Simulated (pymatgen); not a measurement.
# The Debye–Waller factor in a powder pattern: BaPO₃F

BaPO₃F in the monoclinic space group P2₁/c, a = 9.409 Å, b = 8.844 Å, c = 9.375 Å and β = 104.4° (computed by DFT). The lines were computed for Cu Kα₁ radiation (1.5406 Å) by kinematic theory, once with the atoms at rest and then with B factors that average 0.57 Å², 1.14 Å² and 2.28 Å². Each pattern is scaled to its strongest line; the right panel compares each line with its height for atoms at rest, relative to the line at the lowest angle.

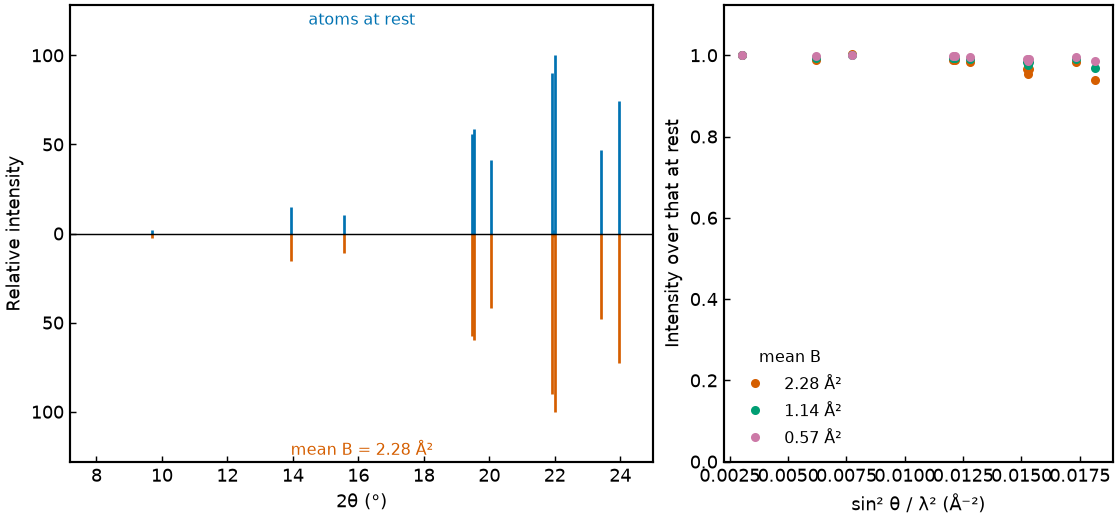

Thermal motion leaves every line where it is and weakens it by exp(−2B sin² θ/λ²), the more the higher the angle. (202̄) at 23.95°, the line at the highest angle that all runs share, keeps 94 % of its intensity when B averages 2.28 Å², measured against (100) at 9.70°. The formula with that mean B gives 93 %. The run says nothing on whether this crystal structure is the stable one.

Run times and hardware (pymatgen, X-ray powder pattern, BaPO3F): 4 runs, 2.2 s each, on 1 thread of Arm Neoverse N1, shared host.
